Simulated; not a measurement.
# The substitutional impurity Si_Zn in ZnS (F-43m) at charge −1, part 2 of 2

One charge state (−1) of a substitutional impurity in ZnS (F-43m), run in a cell of 54 host atoms with 1 Zn taken out and 1 Si put in.

Plane-wave PAW DFT, r2SCAN; relaxation and single points of a defect supercell at fixed charge in a uniform background.

So far: The starting structure; Relaxation, r2SCAN.

## (2) Relaxation, r2SCAN (continued)

Level of this step: plane-wave PAW DFT, r2SCAN; relaxation of all atoms of a defect supercell at fixed charge in a uniform background; PAW set soft_1.

The steps of the relaxation:

```
step  energy less that of the first step (eV)  largest force component (eV/Å)
   1                                   0.0000                          0.9485
   2                                  -0.6807                          0.6171
   3                                  -1.0595                          0.2015
   4                                  -1.1798                          0.2626
   5                                  -1.2990                          0.3293
   6                                  -1.4142                          0.4629
   7                                  -1.5200                          0.4102
   8                                  -1.5930                          0.1208
   9                                  -1.5973                          0.1939
  10                                  -1.6310                          0.0280
  11                                  -1.6330                          0.0124
```

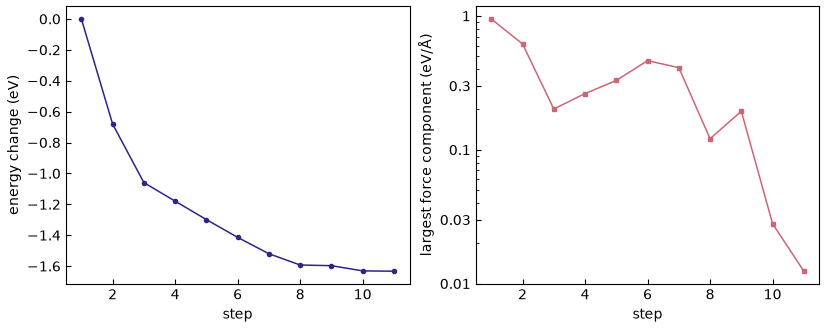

Energy and largest force along the relaxation.

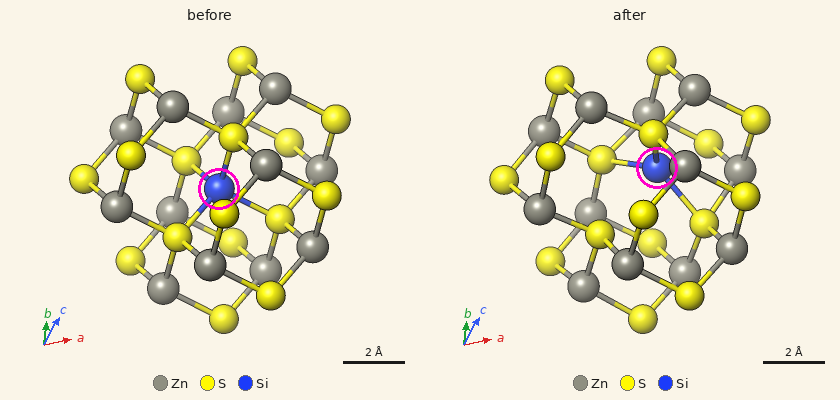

Before and after: the atoms that start within 5 Å of the centre. Si47, which moves most, is ringed if it is among them.

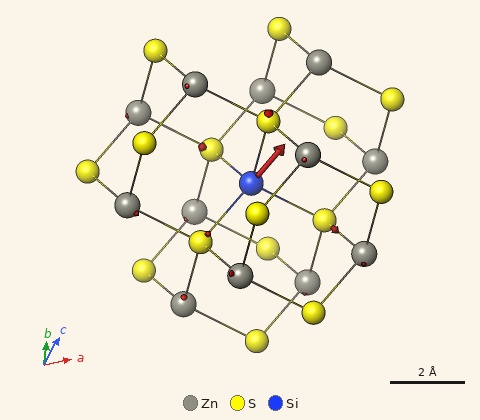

Displacements in the relaxation from the typed sites near the centre, exaggerated, the mean shift taken out; the longest in the cell stands for 1.02 Å.

The atoms that moved most (Å, from the sites as typed, ahead of the random displacement, the mean shift of all atoms taken out):

```
atom      dx      dy      dz  length
Si47   0.590   0.584   0.593   1.020
 S28   0.094  -0.175   0.093   0.219
 S40  -0.168   0.094   0.098   0.216
 S24   0.097   0.092  -0.165   0.212
 S22   0.077   0.081   0.077   0.136
Zn45   0.050   0.052  -0.091   0.116
Zn29  -0.091   0.052   0.050   0.116
Zn41   0.046  -0.092   0.046   0.113
```

The largest force component ends at 0.0124 eV/Å, within the tolerance of 0.02 eV/Å. The energy fell by 1.63 eV, counted from the randomly displaced start.

Neighbours of Si47 at the end:

```
atom  distance (Å)
 S28         2.425
 S24         2.428
 S40         2.428
Zn53         2.982
Zn11         3.005
Zn43         3.008
 S22         3.218
 S46         3.636
 S30         3.638
 S42         3.639
```

Among the bonds that opened: S22–Si47 2.33 to 3.22 Å.

## (3) Single point on the relaxed structure

Defect states can disperse in a cell of this size, so the energy is taken again at a 2×2×2 shifted mesh, on the relaxed structure. This run also reports how far each state near the gap is spread, and the spin density at the nuclei.

The sampling is now a 2×2×2 shifted mesh.

Contents of qm1_M1.point/input.yaml:

```yaml
crystal:
  checkpoint: "../qm1_M1.relax.run"
  host: checkpoint
total_charge: -1
basis:
  ecutwfc: 500
  xc_grid: 2
hamiltonian:
  xc: r2scan
  pseudopotentials: { kind: paw, paw: { folder: soft_1 } }
kpoints:
  mp_grid: { grid: [2, 2, 2], shift: [0.5, 0.5, 0.5] }
magnetization:
  spin_polarized: true
  initial_magnetization: 1
  spin_locking: { lock_magnetization: hard }
scf:
  occupations: { method: fermi_dirac, width: 0.01 }
  max_iter: 80
output:
  forces: true
  eigenvalues: true
  charged_corrections:
    epsilon: 6.09
    static_epsilon: 9.21
    defect_position: [0.666667, 0.333333, 0.666667]
  eigenstates: { localisation: true }
  populations: true
  efg: {}
checkpoint:
  read: "../qm1_M1.relax.run"
  write: "../qm1_M1.point.run"
  compress: false
  write_wavefunctions: false
  write_every: 100000
```

Run with:

```sh
$ dft run input.yaml --threads 4 --pin off --max-ram 15073MiB --backend cpu --events-out ev --progress --plain --runs-dir out
```

Numbers of over 12 decimals in the logs are rounded to 6 here.

Log:

```text
[...]
crystal.checkpoint: the structure is that of <dir>, a `relax` run, at its step 11: its result, under r2scan at a charge of -1 e; 54 atoms read, 0 with a starting moment; crystal.structure_sha256 for this input is
[...]
Crystal: 54 atoms, lattice volume = 1057.178 Å³
Basis set: ecut = 500 eV, 26813 PW (Γ), exchange–correlation on 180×180×180 points (8 copies of the dense FFT grid, shifted against one another)
Bands: 294, of which v1, the nominal top of the filled ones, is band 240 counted from 1 (239 counted from 0)
Symmetry: 1 space group operations
[...]
k-points: 4 of 8 (time reversal used)
[...]
Stability of the state it starts from, as read at its close in the collinear treatment: not read, because the mixer in use, unlike msr1, does not test its closes by its own steps (another_mixer); its run was given moments
Starting moments: Σ|m| = 1 μB on 54 of 54 sites; this step starts from the density that it was given
[...]
SCF iter  12: F=-111604.685289 eV  HF=-111604.685289 eV  |F-HF|=1.18e-9  |Δ(HF+E_count)|=   2.88e-9  Δρ=6.17e-7 (↑6.17e-7 ↓6.15e-7)  dr2=1.20e-8  dr2_τ=4.45e-11  dr2_m=1.41e-10  M=1.000 μB ∫|m|=1.134 μB  ethr=5.09e-12  ⟨swp⟩=3.5  Hψ=6004  notcnv=0
SCF 1 converged in 12 iterations: F = -111604.685289 eV  dr2 = 1.20e-8
[...]
this state was not tested for a lower state beside it, because the mixer in use, unlike msr1, does not test its closes by its own steps (another_mixer; see scf.mixing.algorithm and scf.lower_state_search)
SCF converged after 12 iterations
Magnetization: 1.0000 μB (240.0000 up, 239.0000 down)
Absolute magnetization: 1.1407 μB (∫|ρ↑−ρ↓|, with the PAW one-centre terms)
[...]
Per-site moments (μB) at R_I (Å): [(0.000903954, 0.957771), (0.00163481, 0.956415), (-1.677535580536898e-5, 0.962450), [... 51 left out ...]
Free energy (F): -111604.685289 eV
[...]
Internal energy: -111604.685289 eV  (E = F + TS)
E sigma→0 (E₀):  -111604.685289 eV
Fermi energy:    8.487350 (↑ 8.495721, ↓ 7.952763) eV
[...]
--- Forces (eV/Å), atoms counted from 1 ---
  atom   1  Zn     0.02745499     0.01473013     0.02855978
  atom   2  S      0.02185009    -0.03069030     0.02048917
  [... 8 atoms left out ...]
  atom  11  Zn     0.04254568     0.00264359     0.00467861
  [... 10 atoms left out ...]
  atom  22  S     -0.04862799    -0.04789931    -0.04774478
  [... 1 atom left out ...]
  atom  24  S     -0.01123553    -0.00425665    -0.15936331
  [... 3 atoms left out ...]
  atom  28  S     -0.00565909    -0.16020360    -0.00545716
  atom  29  Zn     0.02538143     0.02932903     0.03084942
  [... 10 atoms left out ...]
  atom  40  S     -0.15820703    -0.00556005    -0.01045997
  atom  41  Zn     0.03304516     0.02395736     0.03417619
  [... 3 atoms left out ...]
  atom  45  Zn     0.03070116     0.03022285     0.02569286
  [... 1 atom left out ...]
  atom  47  Si     0.05281239     0.05551237     0.05050928
  [... 5 atoms left out ...]
  atom  53  Zn     0.00238952     0.04006970     0.00256488
  [... 1 atom left out ...]
  max |Σ_I F_I| component: 1.80e-3 eV/Å
--- PAW observables at the nuclei: V_zz in 10²¹ V/m², potentials from the cell's mean, atoms counted from 1 ---
  [... 20 lines on atoms farther from the defect left out ...]
  atom  11  Zn V_zz =    -0.873639   η = 0.0554   by run symmetry: allowed
            electrostatic potential = -3942.455833 V   contact ρ = 169877.221187 e/Å³   contact ρ_s (e/Å³): all electrons -0.065668, valence -0.070255
  [... 20 lines on atoms farther from the defect left out ...]
  atom  22  S  V_zz =    -5.232024   η = 0.0028   by run symmetry: allowed
[...]
atom  24  S  V_zz =    -3.805651   η = 0.3277   by run symmetry: allowed
[...]
atom  28  S  V_zz =    -3.887509   η = 0.3152   by run symmetry: allowed
[...]
atom  29  Zn V_zz =    -3.623620   η = 0.5013   by run symmetry: allowed
[...]
atom  40  S  V_zz =    -3.826105   η = 0.3203   by run symmetry: allowed
[...]
atom  41  Zn V_zz =    -3.609663   η = 0.5082   by run symmetry: allowed
[...]
atom  45  Zn V_zz =    -3.622472   η = 0.5004   by run symmetry: allowed
[...]
atom  47  Si V_zz =   -10.543086   η = 0.0048   by run symmetry: allowed
[...]
atom  53  Zn V_zz =    -0.881616   η = 0.1407   by run symmetry: allowed
[...]
--- Charged-cell corrections in eV (Makov–Payne, q = -1.000 e, ε = 6.090 of the electrons, 9.210 with the ions) ---
[...]
E_corr1          = +0.335193  (monopole, q²α_M/2εL)
  F Makov-Payne    = n/a  (the rows are of the electrons' constant alone; dft place-levels tells what screens the charge)
[...]
--- Band table (eV; the first three rows and the last of 8) ---
[...]
[... further k-points left out ...]
--- Löwdin populations: 54 sites ---
  site symbol       q [e]    m [muB]
     0     Zn     10.6776     0.0010
     1      S      7.1377     0.0003
  [... 8 atoms left out ...]
    10     Zn     10.6648     0.0006
  [... 10 atoms left out ...]
    21      S      7.0771     0.0275
  [... 1 atom left out ...]
    23      S      6.8991     0.0605
  [... 3 atoms left out ...]
    27      S      6.8987     0.0615
    28     Zn     10.6844     0.0015
  [... 10 atoms left out ...]
    39      S      6.8997     0.0609
    40     Zn     10.6847     0.0016
  [... 3 atoms left out ...]
    44     Zn     10.6845     0.0015
  [... 1 atom left out ...]
    46     Si      4.1818     0.6453
  [... 5 atoms left out ...]
    52     Zn     10.6645     0.0008
  [... 1 atom left out ...]
  spilling = 0.010963 (of n_electrons = 479.000000)
```

Wall time 6.4 min (4 threads of Intel Xeon Platinum 8259CL at 2.50GHz (Skylake/Cascade Lake), shared host); peak memory 8.1 GiB.

The column dr2 measures how far the density is from self-consistency, as an energy; F and HF (Harris–Foulkes) agree once it is small.

Under r2SCAN at a 2×2×2 shifted mesh the largest force component on this structure is 0.16 eV/Å, so it isn't at rest in these settings.

States next to the filling edge at the first k-point, on the run's own zero (eigenstates.tsv). The participation number counts the atoms that a state is spread over, of 54; bands count from 0.

```
spin  band  energy (eV)  occupation  participation  largest share on  share
down   233        5.061        1.00           39.1               S22   0.06
down   234        5.063        1.00           39.0               S22   0.06
down   235        5.207        1.00            7.3               S22   0.34
down   236        5.473        1.00           37.9               S22   0.06
down   237        5.474        1.00           37.7               S22   0.06
down   238        6.784        1.00            6.4              Si47   0.32
down   239        8.773        0.00           51.5               Zn3   0.03
down   240        9.227        0.00           14.7              Si47   0.23
down   241        9.509        0.00           43.2              Si47   0.04
down   242        9.534        0.00           15.0              Si47   0.20
down   243        9.537        0.00           15.4              Si47   0.20
  up   234        5.053        1.00           39.0               S22   0.06
  up   235        5.152        1.00            8.4               S22   0.31
  up   236        5.465        1.00           37.9               S22   0.06
  up   237        5.466        1.00           37.8               S22   0.06
  up   238        6.567        1.00            6.7              Si47   0.30
  up   239        8.087        1.00            4.7              Si47   0.44
  up   240        8.788        0.00           50.9               Zn3   0.03
  up   241        9.451        0.00           48.2               Zn3   0.03
  up   242        9.470        0.00           13.0              Si47   0.23
  up   243        9.474        0.00           13.3              Si47   0.22
  up   244        9.613        0.00           43.8              Zn21   0.05
```

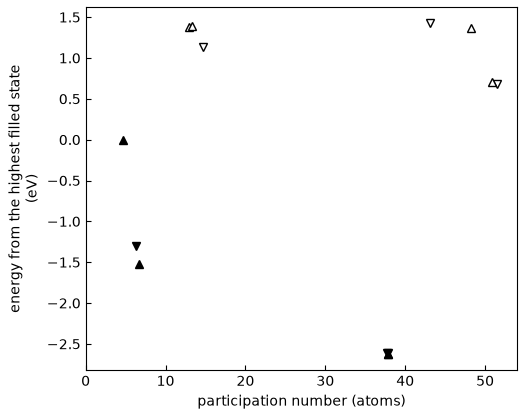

States next to the filling edge at the first k-point: energy against spread. Filled marks are occupied, open marks empty; triangles up and down are the spins.

Under r2SCAN at the first k-point of a 2×2×2 shifted mesh, the highest filled state is spin up, spread over 5 of 54 atoms, and the lowest empty one, 0.69 eV above it, is spin down, spread over 52 of 54 atoms.

Valence electrons by atom (Löwdin), nearest atoms first, with the excess over far atoms of the same element, which can also hold differences between inequivalent host sites (the log counts sites from 0):

```
atom  distance from the centre (Å)  electrons  excess
Si47                          1.02      4.182       -
 S22                          2.20      7.077  -0.061
 S40                          2.54      6.900  -0.239
 S24                          2.54      6.899  -0.239
 S28                          2.55      6.899  -0.239
Zn45                          3.74     10.684   0.006
Zn29                          3.74     10.684   0.006
Zn41                          3.74     10.685   0.006
```

The largest moments in the atoms' spheres: Si47 0.26, S28 0.04, S40 0.04, S24 0.04, S22 0.02, S46 0.01 μB.

Isotropic hyperfine couplings from the contact spin densities (Fermi contact term with core polarisation, no dipolar part), the largest:

```
atom  isotope  distance from the centre (Å)  contact spin density (e/Å³)  A (MHz)
Si47     29Si                          1.02                         4.52   -594.8
 S22      33S                          2.20                         1.03     52.3
 S46      33S                          4.49                        0.390     19.9
 S30      33S                          4.49                        0.388     19.7
 S42      33S                          4.49                        0.372     18.9
 S40      33S                          2.54                        0.355     18.1
 S24      33S                          2.54                        0.354     18.0
 S28      33S                          2.55                        0.342     17.4
 S34      33S                          5.87                        0.144      7.3
  S4      33S                          5.86                        0.142      7.3
```

From the caveats of place-levels on the r2SCAN run of this state at a 2×2×2 shifted mesh, each cut to its opening words:

- charge −1 (1 μB): a band-filling correction moves a carrier to the host's band edge, which changes its energy by -0.091 eV
- charge −1 (1 μB): its alignment with the host at atomic sites is doubtful: the mean over the far sites moves by +0.0991 eV from their farther parts to their nearer, more than [...]
- charge −1 (1 μB): flagged: stability check not made

## (4) Results

* charge: −1
* total moment: 1.00 μB, locked in the input
* energy gained in the first finished relaxation of this state as set up: 1.63 eV, from the randomly displaced start
* largest displacement from the ideal sites: 1.02 Å
* neighbours of Si47: S 2.43, S 2.43, S 2.43, Zn 2.98, Zn 3.01, Zn 3.01 Å
* move of Si47 off its site: 1.02 Å
* highest filled state at the first k-point: spin up, spread over 5 of 54 atoms
* lowest empty state at the first k-point: 0.69 eV above it, spin down, spread over 52 of 54 atoms

In words: At charge −1 the cell relaxes by 1.63 eV from its start (a figure that depends in part on that start) in its first finished relaxation; after the last one (r2SCAN) atoms stand up to 1.02 Å from the ideal sites; at the first k-point the highest filled state is spread over 5 of 54 atoms and the lowest empty one lies 0.69 eV above it. place-levels (r2SCAN) holds charge −1 at 1 μB, and puts (0/−1) at 2.76 eV (with band filling) above the valence top, with a gap of 2.70 eV. The energy fell by 1.633 eV from the randomly displaced start; against the sites as typed, Si47 ends farthest off, by 1.02 Å, once the mean shift is taken out. Si47 ends 1.02 Å from where it was put, so the defect's name tells the start alone. Against a neutral run at the same places, place-levels reads the difference in charge as narrow (0.81 Å where it is widest against the cell, wide from 1.62 Å); the carrier so read can be that of either run. Under r2SCAN at a 2×2×2 shifted mesh, the place-levels run that reads this state adds a band-filling term of -0.09 eV, which it does where it finds carriers beyond a band edge of the host. What this leaves open: r2SCAN makes the gap too small and tends to spread out bound carriers; force components of up to 0.16 eV/Å remain in a run at the final settings.

[Logs are printed without paths, hosts, clocks, repeated set-up lines and the standing remarks that a program may print on its own settings, such as how far it seeks lower states.]

[Hosts, paths, dates, database ids (printed as entryN), source tags and the programs' standing remarks are cut or masked in the printed files.]

[A defect's name tells the site on which it was built; relaxed atoms can leave that site.]

[For some hosts the program warned that the k-mesh of the response run may be too coarse for force constants and the static dielectric constant; such warnings are not shown here.]
